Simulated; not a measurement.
# AgI: the best doping with holes

AgI, cubic, space group F4̄3m (No. 216), a = 6.473 Å, at 300 K. Bands from Quantum ESPRESSO (PBE and spin–orbit coupling, 14 × 14 × 14 k-points) were interpolated to a fine mesh. The Boltzmann equation is solved for rigid bands with a constant relaxation time τ.

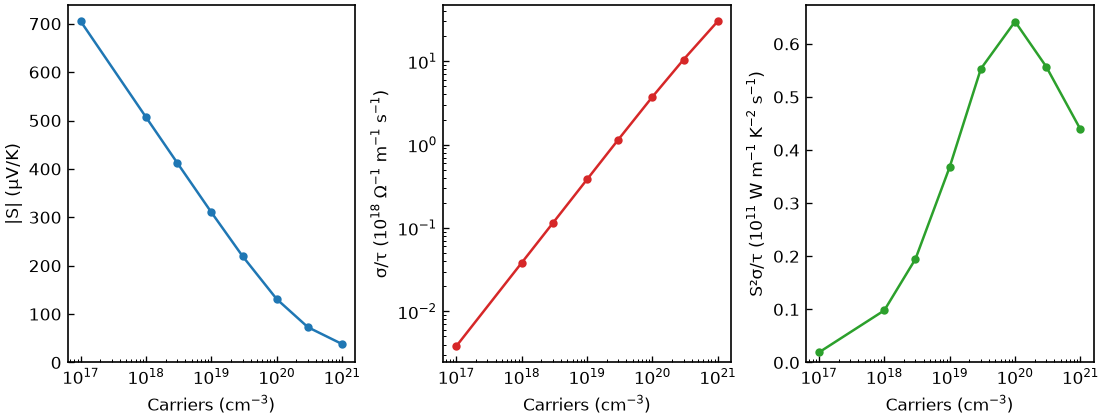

More holes conduct better but lower |S|; S²σ weighs the two. Of the dopings shown, 10²⁰ cm⁻³ gives the largest S²σ/τ, 6.42 × 10¹⁰ W m⁻¹ K⁻² s⁻¹, with |S| = 131 µV/K. To turn this into a power factor one needs τ, which these bands don't give: with τ = 10 fs it would be 6.4 µW cm⁻¹ K⁻². Whether the crystal can be doped that far is another question.

Unless a measurement is named, the values are calculated.

Measured cost of this study's runs, whether or not they are used above (AgI, 2 atoms, cutoff 82 Ry), on shared hosts:

| program | run | level | k-mesh | dense mesh | hardware | runs | wall time |
| --- | --- | --- | --- | --- | --- | --- | --- |
| Quantum ESPRESSO's pw.x | SCF | PBE | 6×6×6 | – | 4 MPI ranks of Arm Neoverse V2 | 5 | 6.2 to 15 s each |
| Quantum ESPRESSO's pw.x | SCF | PBE | 8×8×8 | – | 4 MPI ranks of Arm Neoverse V2 | 1 | 14 s |
| Quantum ESPRESSO's pw.x | states at fixed density | PBE | 18×18×18 | 18×18×18 | 4 MPI ranks of Arm Neoverse V2 | 1 | 45 s |
| Quantum ESPRESSO's pw.x | bands at fixed density | PBE | – | – | 4 MPI ranks of Arm Neoverse V2 | 7 | 1.5 to 24 s each |
| Quantum ESPRESSO's pw.x | relaxation of atoms | PBE | 6×6×6 | – | 4 MPI ranks of Arm Neoverse V2 | 2 | 61 to 79 s each |
| Quantum ESPRESSO's ph.x | phonons by linear response | PBE | 8×8×8 | – | 4 MPI ranks of Arm Neoverse V2 | 1 | 6.2 min |
| Quantum ESPRESSO's dynmat.x | zone-centre modes, IR and Raman | PBE | 8×8×8 | – | 1 thread of Arm Neoverse V2 | 2 | 0.47 to 0.48 s each |
| Quantum ESPRESSO's pw.x | SCF | PBE, spin-orbit | 8×8×8 | – | 4 MPI ranks of Arm Neoverse V2 | 1 | 47 s |
| Quantum ESPRESSO's pw.x | states at fixed density | PBE, spin-orbit | 14×14×14 | 14×14×14 | 4 MPI ranks of Arm Neoverse V2 | 1 | 2 min |
| Quantum ESPRESSO's pw.x | bands at fixed density | PBE, spin-orbit | – | – | 4 MPI ranks of Arm Neoverse V2 | 1 | 2 min |

Each time is that of one step. Some steps read the files of earlier runs, which need not all be listed here.

[This study's Quantum ESPRESSO runs used version 7.5.]
